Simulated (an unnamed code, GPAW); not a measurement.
**Accuracy in the optics of WS2 (model structure)**

Aim: to see which settings the spectrum of WS2 (model structure) depends on. The structure is a model built here, which may or may not match a known phase. The cell is first relaxed with the unnamed code.

Program: GPAW 26.7.0. Level of theory: DFT, LDA, plane-wave PAW (GPAW data sets), scalar-relativistic, RPA, optical limit. Results are calculated unless marked as measured.

### Step 1. Set-up

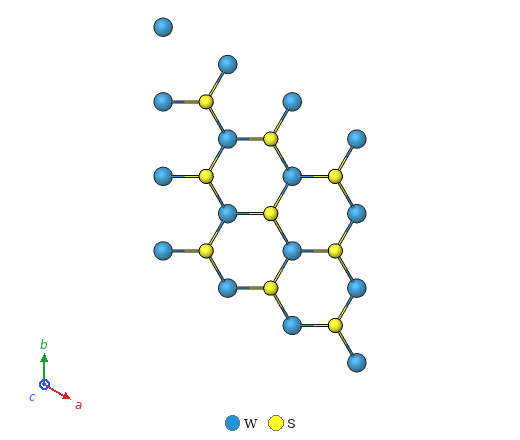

Start, viewed from above; tungsten blue, sulfur yellow. 3×3×1 cells are drawn. Bonds to atoms that aren't drawn are left out. Some periodic images of atoms are drawn too.

The cell holds 3 atoms: 1 W and 2 S. Cell: a = 3.232 Å, b = 3.232 Å, c = 30.184 Å, α = 90.0°, β = 90.0°, γ = 120.0°. All Mo replaced by W in a single layer of MoS2. Vacuum lies along c. The height across the vacuum is the one that the program set for its solve, not the one typed.

### Step 2. Relaxation

The structure was built or cut out here, so it is relaxed before any spectrum is computed.

This step: DFT, LDA, plane-wave PAW, default files, scalar-relativistic, relaxation (unnamed code).

Contents of input.yaml:

```yaml
crystal:
  lattice:
    - [3.2316835169, 0.0, 0.0]
    - [-1.6158417585, 2.7987200227, 0.0]
    - [0.0, 0.0, 19.130296]
  atoms:
    - { symbol: W, position: [0.0, 0.0, 0.5] }
    - { symbol: S, position: [0.6666666667, 0.3333333333, 0.41656653] }
    - { symbol: S, position: [0.6666666667, 0.3333333333, 0.58343347] }
  periodic: [true, true, false]
kpoints:
  mp_grid: { grid: [8, 8, 1] }
scf:
  occupations: { method: fermi_dirac, width: 0.05 }
hamiltonian:
  xc: lda
output:
  forces: true
  stress: true
relax:
  f_tol: 0.02
  max_steps: 50
  cell: {}
```

Command:

```sh
$ dft run input.yaml --threads 1 --pin off --max-ram 4096MiB --backend cpu --events-out ev --progress --plain --runs-dir out
```

Numbers of over 12 decimals in the logs are rounded to 6 here.

The log of the run:

```text
[...]
F+E_penalty+E_count = -11871.58323675 eV   max|allowed force component| = 1.087e-3 eV/Å   (the final SCF, on the basis selected at the relaxed cell)
  cell:  # Å, volume = 255.3282 Å³
    - [3.125306, 2.7917341248905427e-11, 0.0]
    - [-1.562653, 2.706595, 0.0]
    - [0.0, 0.0, 30.184428]
  atoms:
    - { symbol: W, position: [3.2895497025451866e-17, 4.111937129797065e-18, 0.316890] }
    - { symbol: S, position: [0.666667, 0.333333, 0.265193] }
    - { symbol: S, position: [0.666667, 0.333333, 0.368588] }
[key lines of the parts left out:]
SCF converged after 6 iterations
Free energy (F): -11871.583237 eV
Fermi energy:    -4.968959 eV
P = ½ c Tr σ = 0.0076 N/m
```

Wall time 12 s (1 thread of Intel Xeon 6975P-C (Granite Rapids), shared host); peak memory 0.45 GiB.

With the open boundary the program solves in a cell lengthened to 30.2 Å along the normal; volumes below are of that cell.

Step by step:

| step | energy less that of the first step (eV) | largest force component (eV/Å) | volume (Å³) |
| --- | --- | --- | --- |
| 1 | 0.0000 | 1.3604 | 273.01 |
| 2 | -0.1848 | 0.7476 | 252.42 |
| 3 | -0.2112 | 0.1868 | 254.63 |
| 4 | -0.2129 | 0.0034 | 255.90 |
| 5 | -0.2131 | 0.0009 | 255.33 |
| 6* | -0.2126 | 0.0011 | 255.33 |

Relaxation steps marked * repeat the geometry before them on a plane-wave basis chosen anew for their cell, so energy and pressure can jump there.

The run keeps the 12 symmetry operations that it works with, so distortions that break them were not tested.

| cell as run | before | after | change |
| --- | --- | --- | --- |
| a (Å) | 3.232 | 3.125 | -3.3 % |
| b (Å) | 3.232 | 3.125 | -3.3 % |

The atoms that moved most (Å, along periodic axes as changes of fractional coordinates times the final cell, across vacuum about the mean position):

| atom | dx | dy | dz | length |
| --- | --- | --- | --- | --- |
| S2 | 0.000 | 0.000 | 0.036 | 0.036 |
| S3 | 0.000 | 0.000 | -0.036 | 0.036 |

Final coordinates:

```xyz
3
Lattice="3.1253 0.0000 0.0000 -1.5627 2.7066 0.0000 0.0000 0.0000 30.1844" Properties=species:S:1:pos:R:3
W     0.0000    0.0000    9.5651
S     1.5627    0.9022    8.0047
S     1.5627    0.9022   11.1256
```

The relaxation ends with a largest force component of 0.0011 eV/Å.

### Step 3. Ground state

First the ground state: is it a metal or has it a gap?

This step: DFT, LDA, plane-wave PAW (GPAW data sets), scalar-relativistic, ground state (GPAW 26.7.0).

The cell differs from the one that the last finished run ended in (c 30.184 → 19.130 Å).

Contents of gs.py:

```python
from ase import Atoms
from ase.dft.bandgap import bandgap
from gpaw import GPAW, PW, FermiDirac

atoms = Atoms(['W', 'S', 'S'],
              cell=[[3.125306313551, 0.000000000000, 0.000000000000],
                    [-1.562653156775, 2.706594662143, 0.000000000000],
                    [0.000000000000, 0.000000000000, 19.130296000000]],
              scaled_positions=[[0.000000000000, 0.000000000000, 0.500000000000],
                                [0.666666666667, 0.333333333333, 0.418429732400],
                                [0.666666666667, 0.333333333333, 0.581570267600]],
              pbc=[True, True, False])
atoms.calc = GPAW(mode=PW(400), xc='LDA', kpts={'size': (8, 8, 1), 'gamma': True},
                  occupations=FermiDirac(0.05), maxiter=150, txt='gs.txt')
print('energy (eV)', atoms.get_potential_energy())
print('Fermi level (eV)', atoms.calc.get_fermi_level())
print('valence electrons', atoms.calc.get_number_of_electrons())
print('gap (eV)', bandgap(atoms.calc, output=None)[0])
print('direct gap (eV)', bandgap(atoms.calc, direct=True, output=None)[0])
atoms.calc.write('gs.gpw')
```

Command:

```sh
$ OMP_NUM_THREADS=1 python gs.py
```

The log of the run:

```text
__  _  _
 | _ |_)|_||  |
 |__||  | ||/\| - 26.7.0

Versions:
  Python: 3.12.14
  ASE:    3.29.0
  Numpy:  2.5.5
  Scipy:  1.18.1
  Libxc:  7.0.0

Input parameters:
  mode=PW(ecut=400.0),
  kpts=MonkhorstPack(size=(8, 8, 1), gamma=True),
  maxiter=150,
  occupations=Occupations(name='fermi-dirac', width=0.05, fixmagmom=False),
  xc=XC(name='LDA')

Diagonalizing LCAO Hamiltonian
Converting LCAO to pw mode

            S

[...]
|         18 |         4.202 |     0.000 |
|         19 |         4.403 |     0.000 |

Gap: 2.328 eV
Transition (v -> c):
  (s=0, k=0, n=12, [0.00, 0.00, 0.00]) -> (s=0, k=4, n=13, [0.38, -0.12, 0.00])
Direct/indirect transitions are different
Direct gap: 2.454 eV
Transition at: (s=0, k=6, n=12, [0.38, 0.38, 0.00])
vacuum-level: 4.551  # V

--- standard output ---
energy (eV) -24.825309
Fermi level (eV) -0.455030
valence electrons 26.0
gap (eV) 2.328182
direct gap (eV) 2.454142
[key lines of the parts left out:]
Converged in 14 steps
Free energy:     -24.825309
dipole moment: (-2.195252, -12.195761, 0.000022)  # |e|*Ang
```

Numbers from this step:

- energy: -24.83 eV
- Fermi energy: -0.4550 eV
- gap on the k-mesh: 2.328 eV
- direct gap on the mesh: 2.454 eV
- electrons: 26

There is a gap, 2.33 eV on this mesh (points off the mesh can give less), so no carriers' term is needed.

### Step 4. Bands for the response

At the fixed density, many empty bands are solved on the mesh of the response, since the spectrum sums over them.

This step: DFT, LDA, plane-wave PAW (GPAW data sets), scalar-relativistic, bands at fixed density (GPAW 26.7.0).

Contents of nscf.py:

```python
from ase.dft.bandgap import bandgap
from gpaw import GPAW, FermiDirac

calc = GPAW('gs.gpw').fixed_density(kpts={'size': (24, 24, 1), 'gamma': True}, nbands=51, convergence={'bands': 45},
                                    occupations=FermiDirac(0.001), txt='nscf.txt')
print('gap (eV)', bandgap(calc, output=None)[0])
print('direct gap (eV)', bandgap(calc, direct=True, output=None)[0])
print('top band over the Fermi level (eV)', min(calc.get_eigenvalues(kpt=k)[44] for k in range(len(calc.get_ibz_k_points()))) - calc.get_fermi_level())
calc.write('full.gpw', mode='all')
```

Command:

```sh
$ OMP_NUM_THREADS=1 python nscf.py
```

The log of the run:

```text
Diagonalizing LCAO Hamiltonian
Converting LCAO to pw mode
convergence criteria:
- Maximum integral of absolute [eigenst]ate change: 4e-08 eV^2 / valence electron
maximum number of iterations: 150

SCF iterations
|iter     |      energy | eigst |  dens |
|iter:   1||             | +3.30 |       |
|iter:   2||             | +1.96 |       |
|iter:   3||             | +1.00 |       |
[...]
|iter:  14||             | -7.03 |       |
|iter:  15||             | -7.37 |       |
|iter:  16||             | -7.76c|       |
SCF steps: 16
  __  _  _
 | _ |_)|_||  |
 |__||  | ||/\| - 26.7.0

Versions:
  Python: 3.12.14
  ASE:    3.29.0
  Numpy:  2.5.5
  Scipy:  1.18.1
  Libxc:  7.0.0

Input parameters:
  mode=PW(ecut=400.0),
  convergence={'bands': 45},
  gpts=array([15, 15, 90]),
  kpts=MonkhorstPack(size=(24, 24, 1), gamma=True),
  maxiter=150,
  nbands=51,
  occupations=Occupations(name='fermi-dirac', width=0.001, fixmagmom=False),
  parallel={},
  xc=XC(name='LDA')

--- standard output ---
gap (eV) 1.988096
direct gap (eV) 1.988096
top band over the Fermi level (eV) 17.453749
```

This step gave:

- gap on the k-mesh: 1.988 eV
- direct gap on the mesh: 1.988 eV

### Step 5. Dielectric function, RPA

Local fields let the induced charge screen the field inside the cell, which as a rule lowers ε, most along directions where the density is uneven.

This step: DFT, LDA, plane-wave PAW (GPAW data sets), scalar-relativistic, RPA, optical limit (GPAW 26.7.0).

Contents of df.py:

```python
from gpaw.response.df import DielectricFunction

df = DielectricFunction('full.gpw', frequencies={'type': 'nonlinear', 'domega0': 0.03, 'omega2': 8},
                        ecut=80,
                        eta=0.15,
                        nbands=45,
                        truncation='2D',
                        txt='df.txt')
for direction in ['x', 'z']:
    df.get_polarizability(xc='RPA', direction=direction, filename=f'df_{direction}.csv')
```

Command:

```sh
$ OMP_NUM_THREADS=1 python df.py
```

The log of the run:

```text
Using integrator: PointIntegrator
NonLinearFrequencyDescriptor(from 0.000 to 98.221 eV, 539 points)
Nonperiodic BCs:  [False False  True]
Using integrator: PointIntegrator
NonLinearFrequencyDescriptor(from 0.000 to 98.221 eV, 539 points)
Nonperiodic BCs:  [False False  True]

Calculating chi0 body with:
    Ground state adapter containing:
    Number of spins: 1
    Number of kpoints: 576
    Number of irreducible kpoints: 61
    Number of completely occupied states: 13
    Number of partially occupied states: 13

    Linear response parametrization:
    q_c: [0.0, 0.0, 0.0]
[...]
Calculating chi0 optical extensions with:
    Ground state adapter containing:
    Number of spins: 1
    Number of kpoints: 576
    Number of irreducible kpoints: 61
    Number of completely occupied states: 13
    Number of partially occupied states: 13

    Linear response parametrization:
    Number of frequency points: 539
    Planewave cutoff: 80.0
    Number of bands: 45
    Number of planewaves: 255
    Broadening (eta): 0.15
Integrating chi0 head and wings.

Symmetries of q_c:
    Direct symmetries (Uq -> q): 12
    Indirect symmetries (TUq -> q): 12
In total 24 allowed symmetries.

61 groups of equivalent kpoints. 89.409722% reduction.

Integral kind: spectral function wings
```

This step gave:

| Quantity | Value |
| --- | --- |
| static polarisability along x | 5.43 Å |
| strongest absorbance peak | 4.196 eV |
| peak absorbance | 17.80 % |

The absorbance of the free sheet, E ∥ x has structure finer than the step of the table below, so its rows give means over 1 eV, whole bins alone (the curve runs from 0 to 17.4 eV). Peaks (eV: height): 3.4: 16.5, 4.2: 17.8, 11.5: 12.0.

Values under the direct gap are tails of Lorentzian lines. Absorbance of the free sheet, E ∥ x against photon energy; means over each step:

| photon energy (eV) | absorbance of the free sheet, E ∥ x (%) |
| --- | --- |
| 1 | 0.106 |
| 2 | 1.79 |
| 3 | 11.2 |
| 4 | 15.5 |
| 5 | 15.0 |
| 6 | 13.3 |
| 7 | 14.0 |
| 8 | 10.5 |
| 9 | 10.3 |
| 10 | 10.4 |
| 11 | 10.9 |
| 12 | 9.89 |
| 13 | 8.35 |
| 14 | 7.59 |
| 15 | 6.29 |
| 16 | 5.79 |

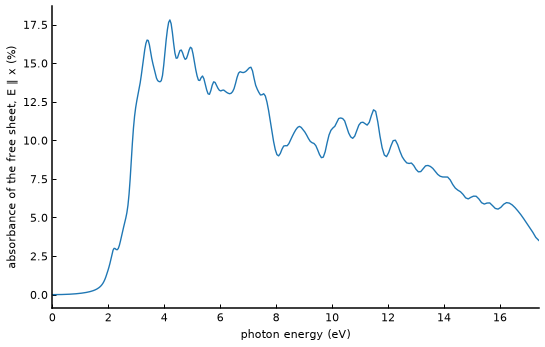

Absorbance of the free sheet, E ∥ x, plotted against photon energy.

### Step 6. Local-field cutoff, 20 eV

Local fields come from the short-wavelength part of the response; the cutoff sets how many plane waves describe it.

Contents of df.py:

```python
from gpaw.response.df import DielectricFunction

df = DielectricFunction('full.gpw', frequencies={'type': 'nonlinear', 'domega0': 0.03, 'omega2': 8},
                        ecut=20,
                        eta=0.15,
                        nbands=45,
                        truncation='2D',
                        txt='df.txt')
for direction in ['z']:
    df.get_polarizability(xc='RPA', direction=direction, filename=f'df_{direction}.csv')
```

Command:

```sh
$ OMP_NUM_THREADS=1 python df.py
```

The log of the run:

```text
Using integrator: PointIntegrator
NonLinearFrequencyDescriptor(from 0.000 to 98.221 eV, 539 points)
Nonperiodic BCs:  [False False  True]
Using integrator: PointIntegrator
NonLinearFrequencyDescriptor(from 0.000 to 98.221 eV, 539 points)
Nonperiodic BCs:  [False False  True]

Calculating chi0 body with:
    Ground state adapter containing:
    Number of spins: 1
    Number of kpoints: 576
    Number of irreducible kpoints: 61
    Number of completely occupied states: 13
    Number of partially occupied states: 13

    Linear response parametrization:
    q_c: [0.0, 0.0, 0.0]
[...]
Calculating chi0 optical extensions with:
    Ground state adapter containing:
    Number of spins: 1
    Number of kpoints: 576
    Number of irreducible kpoints: 61
    Number of completely occupied states: 13
    Number of partially occupied states: 13

    Linear response parametrization:
    Number of frequency points: 539
    Planewave cutoff: 20.0
    Number of bands: 45
    Number of planewaves: 13
    Broadening (eta): 0.15
Integrating chi0 head and wings.

Symmetries of q_c:
    Direct symmetries (Uq -> q): 12
    Indirect symmetries (TUq -> q): 12
In total 24 allowed symmetries.

61 groups of equivalent kpoints. 89.409722% reduction.

Integral kind: spectral function wings
```

The local-field cutoff is low, so local fields may not be converged.

The runs together. Im polarisability per area against photon energy; read off at these points:

| photon energy (eV) | base run (Å) | local-field cutoff, 20 eV (Å) |
| --- | --- | --- |
| 0.0 | 0 | 0 |
| 2.0 | 9.0e-4 | 8.7e-4 |
| 4.0 | 0.0115 | 0.0108 |
| 6.0 | 0.0439 | 0.0417 |
| 8.0 | 0.0605 | 0.0584 |
| 10.0 | 0.0792 | 0.0755 |
| 10.4 | 0.0873 | 0.0752 |
| 12.0 | 0.0876 | 0.0819 |
| 14.0 | 0.124 | 0.109 |
| 16.0 | 0.176 | 0.150 |
| 17.1 | 0.245 | 0.201 |
| 17.2 | 0.244 | 0.199 |

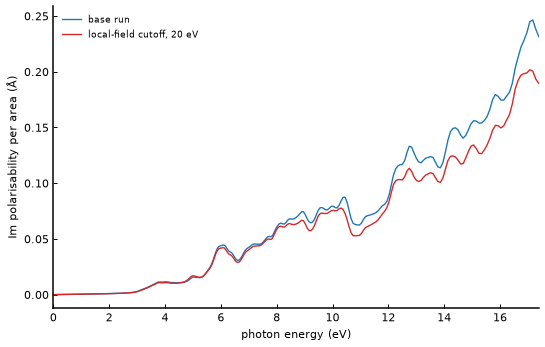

Im polarisability per area against photon energy.

### Step 7. Scissors of 1.5 eV

The gap is opened by hand; the transitions move up and the static response falls.

Contents of df.py:

```python
from gpaw.response.df import DielectricFunction

df = DielectricFunction('full.gpw', frequencies={'type': 'nonlinear', 'domega0': 0.03, 'omega2': 8},
                        ecut=80,
                        eta=0.15,
                        nbands=45,
                        truncation='2D',
                        eshift=1.5,
                        txt='df.txt')
for direction in ['x']:
    df.get_polarizability(xc='RPA', direction=direction, filename=f'df_{direction}.csv')
```

Command:

```sh
$ OMP_NUM_THREADS=1 python df.py
```

The log of the run:

```text
Using integrator: PointIntegrator
NonLinearFrequencyDescriptor(from 0.000 to 98.221 eV, 539 points)
Nonperiodic BCs:  [False False  True]
Using integrator: PointIntegrator
NonLinearFrequencyDescriptor(from 0.000 to 98.221 eV, 539 points)
Nonperiodic BCs:  [False False  True]

Calculating chi0 body with:
    Ground state adapter containing:
    Number of spins: 1
    Number of kpoints: 576
    Number of irreducible kpoints: 61
    Number of completely occupied states: 13
    Number of partially occupied states: 13

    Linear response parametrization:
    q_c: [0.0, 0.0, 0.0]
[...]
Calculating chi0 optical extensions with:
    Ground state adapter containing:
    Number of spins: 1
    Number of kpoints: 576
    Number of irreducible kpoints: 61
    Number of completely occupied states: 13
    Number of partially occupied states: 13

    Linear response parametrization:
    Number of frequency points: 539
    Planewave cutoff: 80.0
    Number of bands: 45
    Number of planewaves: 255
    Broadening (eta): 0.15
Integrating chi0 head and wings.

Symmetries of q_c:
    Direct symmetries (Uq -> q): 12
    Indirect symmetries (TUq -> q): 12
In total 24 allowed symmetries.

61 groups of equivalent kpoints. 89.409722% reduction.

Integral kind: spectral function wings
```

This step gave:

- static polarisability along x: 4.084 Å
- strongest absorbance peak: 5.691 eV
- peak absorbance: 22.69 %

The absorbance of the free sheet has structure finer than the step of the table below, so its rows give means over 1 eV, whole bins alone (the curve runs from 0 to 17.4 eV). Peaks (eV: height): base run 3.4: 16.5, 4.2: 17.8, 11.5: 12.0; scissors of 1.5 eV 4.9: 22.2, 5.7: 22.6, 13.0: 13.4.

The runs together. Absorbance of the free sheet against photon energy; means over each step:

| photon energy (eV) | base run (%) | scissors of 1.5 eV (%) |
| --- | --- | --- |
| 1 | 0.106 | 0.0282 |
| 2 | 1.79 | 0.144 |
| 3 | 11.2 | 0.893 |
| 4 | 15.5 | 7.88 |
| 5 | 15.0 | 19.8 |
| 6 | 13.3 | 20.3 |
| 7 | 14.0 | 17.0 |
| 8 | 10.5 | 16.4 |
| 9 | 10.3 | 14.8 |
| 10 | 10.4 | 11.6 |
| 11 | 10.9 | 11.2 |
| 12 | 9.89 | 12.2 |
| 13 | 8.35 | 12.0 |
| 14 | 7.59 | 10.1 |
| 15 | 6.29 | 8.90 |
| 16 | 5.79 | 7.56 |

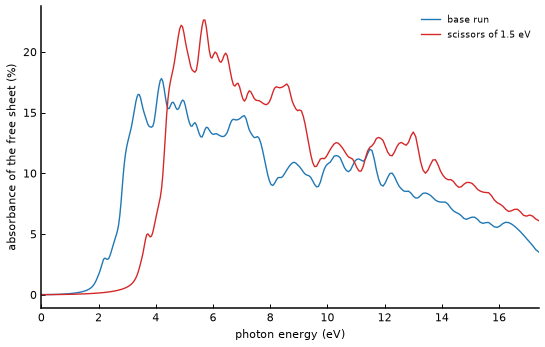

Absorbance of the free sheet against photon energy.

The static polarisability goes from 5.43 to 4.08 Å and the strongest peak goes from 4.20 to 5.69 eV.

### Step 8. One more variant

In this try the input is made faulty on purpose, to show what that does.

Contents of df.py:

```python
from gpaw.response.df import DielectricFunction

df = DielectricFunction('full.gpw', frequencies={'type': 'nonlinear', 'domega0': 0.03, 'omega2': 8},
                        ecut=80,
                        eta=0.15,
                        nbands=45,
                        txt='df.txt')
for direction in ['z']:
    df.get_dielectric_function(xc='RPA', direction=direction, filename=f'df_{direction}.csv')
```

Command:

```sh
$ OMP_NUM_THREADS=1 python df.py
```

The log of the run:

```text
Using integrator: PointIntegrator
NonLinearFrequencyDescriptor(from 0.000 to 98.221 eV, 539 points)
Nonperiodic BCs:  [False False  True]
Using integrator: PointIntegrator
NonLinearFrequencyDescriptor(from 0.000 to 98.221 eV, 539 points)
Nonperiodic BCs:  [False False  True]

Calculating chi0 body with:
    Ground state adapter containing:
    Number of spins: 1
    Number of kpoints: 576
    Number of irreducible kpoints: 61
    Number of completely occupied states: 13
    Number of partially occupied states: 13

    Linear response parametrization:
    q_c: [0.0, 0.0, 0.0]
    Number of frequency points: 539
    Planewave cutoff: 80.0
    Number of bands: 45
    Number of planewaves: 255
    Broadening (eta): 0.15

Integrating chi0 body.

Symmetries of q_c:
    Direct symmetries (Uq -> q): 12
    Indirect symmetries (TUq -> q): 12
In total 24 allowed symmetries.

61 groups of equivalent kpoints. 89.409722% reduction.

Integral kind: spectral function

Calculating chi0 optical extensions with:
    Ground state adapter containing:
    Number of spins: 1
    Number of kpoints: 576
    Number of irreducible kpoints: 61
    Number of completely occupied states: 13
    Number of partially occupied states: 13

    Linear response parametrization:
    Number of frequency points: 539
    Planewave cutoff: 80.0
    Number of bands: 45
    Number of planewaves: 255
    Broadening (eta): 0.15
Integrating chi0 head and wings.

Symmetries of q_c:
    Direct symmetries (Uq -> q): 12
    Indirect symmetries (TUq -> q): 12
In total 24 allowed symmetries.

61 groups of equivalent kpoints. 89.409722% reduction.

Integral kind: spectral function wings
```

The run finished. A setting was moved off its sound value on purpose, so it serves as a test and not as the result.

The fault put into the input: no Coulomb truncation for a sheet.

The base run's input doesn't have this fault.

(Continued in part 2 of 2.)

[Machine, clock and banner lines and Python warnings are left out of the logs.]

[Logs are printed without paths, hosts, clocks, repeated set-up lines and the standing remarks that a program may print on its own settings, such as how far it seeks lower states.]

[Hosts, paths, dates, database ids (printed as entryN), source tags and the programs' standing remarks are cut or masked in the printed files.]
